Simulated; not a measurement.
Geometry relaxation of H$_{2}$

The run: geometry relaxation of H$_{2}$. Method and program: RKS PBE0-D4/def2-TZVP.

Figures and captions count atoms from 1; the log counts them from 0 in places.

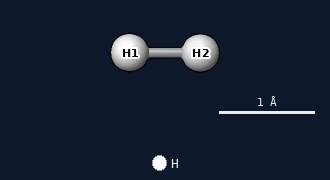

*The input geometry (ball-and-stick view, seen on its broad side; atoms are numbered from 1 in the order of the input).*

Bond lengths as drawn: H–H 0.75 Å.

Input
```yaml
crystal:
  periodic: [false, false, false]
  atoms:
    - {symbol: H, position_ang: [2.808176, -0.826228, 0.098678]}
    - {symbol: H, position_ang: [2.641621, -1.535854, 0.259032]}
basis:
  gaussian: {orbitals: def2-TZVP}
hamiltonian: {xc: pbe0, dispersion: d4}
relax: {f_tol: 0.005, max_steps: 200}
```

Launched with:
```bash
dft run in.yaml --threads 4 --pin off --events-out ev --progress --plain --max-ram 9574MiB
```

Output
```
Functional definition: PBE0
  name "PBE0"
  cite "Adamo & Barone, J. Chem. Phys. 110, 6158 (1999) doi:10.1063/1.478522"
  cite "Perdew, Burke & Ernzerhof, Phys. Rev. Lett. 77, 3865 (1996) doi:10.1103/PhysRevLett.77.3865"
  parent pbe
  parameter a = 0.25
  parameter kappa = 0.804
  parameter beta = 0.06672455060314922
  exchange = (1 - a)*pbe_x(kappa = kappa, mu = beta*pi^2/3) + a*exact_x
  correlation = pbe_c(beta = beta)
88 factors; their error is unknown
mean field evaluation 1: about -31.7043 eV, gradient 5.1e0 eV
mean field evaluation 2: about -31.7889 eV, gradient 7.4e-1 eV
mean field evaluation 4: about -31.7886 eV, gradient 6.0e-2 eV
mean field evaluation 8: about -31.7887 eV, gradient 1.8e-5 eV
mean field -31.78865179 eV, -1.1682114061 hartree, gradient 1.8e-5 eV, S^2 0.000000; 0 other end points of the search recorded, 0 dependent functions left out
the calculation of the forces begins
reference -31.78866765 eV, -1.1682119891 hartree; 1, 1 occupied and 11, 11 virtual orbitals, 88 factors
relax step   1: F+E_penalty+E_count = -31.79025840 eV  Δ(F+E_penalty+E_count) = +0.000e0 eV  max|allowed force component| = 7.654e-3 eV/Å  Δτ_max = 0.0000 Å  (15 SCF iters, accepted)
these checks for a lower state are left out or cut short: starts, cluster_reference, orbital_swaps, neighbouring_geometries, increment
88 factors; their error is unknown
mean field -31.78865276 eV, -1.1682114417 hartree, gradient 9.2e-6 eV, S^2 0.000000; 0 other end points of the search recorded, 0 dependent functions left out
the calculation of the forces begins
reference -31.78866862 eV, -1.1682120246 hartree; 1, 1 occupied and 11, 11 virtual orbitals, 88 factors
relax step   2: F+E_penalty+E_count = -31.79025930 eV  Δ(F+E_penalty+E_count) = -8.971e-7 eV  max|allowed force component| = 1.990e-4 eV/Å  Δτ_max = 0.0001 Å  (11 SCF iters, accepted)
88 factors; their error is unknown
mean field evaluation 16: about -31.7887 eV, gradient 9.3e-6 eV
mean field -31.78865276 eV, -1.1682114417 hartree, gradient 9.3e-6 eV, S^2 0.000000; 1 other end points of the search recorded, 0 dependent functions left out
the calculation of the forces begins
reference -31.78866862 eV, -1.1682120246 hartree; 1, 1 occupied and 11, 11 virtual orbitals, 88 factors
Total energy: -31.79027516 eV, -1.1682710639 hartree
Atom 0 at     2.808152    -0.826331     0.098701 Å, force    -0.000047    -0.000199     0.000045 eV/Å
Atom 1 at     2.641645    -1.535751     0.259009 Å, force     0.000047     0.000199    -0.000045 eV/Å
Dipole moment:     0.000000     0.000000    -0.000000 e Å
```

Trajectory as extended XYZ (Å, eV, eV/Å), 2 frames, from step=1 to step=2
```
2
Properties=species:S:1:pos:R:3:forces:R:3 step=1 energy=-31.79026
H     2.8082   -0.8262    0.0987   -0.0018  -0.0077   0.0017
H     2.6416   -1.5359    0.2590    0.0018   0.0077  -0.0017
2
Properties=species:S:1:pos:R:3:forces:R:3 step=2 energy=-31.79026
H     2.8082   -0.8263    0.0987    0.0000  -0.0002   0.0000
H     2.6416   -1.5358    0.2590    0.0000   0.0002   0.0000
```

Summary

- outcome: converged
- total energy: −31.7903 eV
- mean-field energy: −31.7887 eV
- dispersion energy: −0.0016 eV
- SCF solution under orbital rotations: stable
- largest force (length of the vector) at the end: under 0.001 eV/Å
- dipole moment: 0.00 D
- hardware: 4 threads of Arm Neoverse V1, 23 GiB of memory available, shared host
- peak memory: 0.55 GiB

The PBE0-D4/def2-TZVP relaxation behind this (2 atoms in its input) took 0.15 s on 4 threads of Arm Neoverse V1. The machine was shared, and the program was a development build.
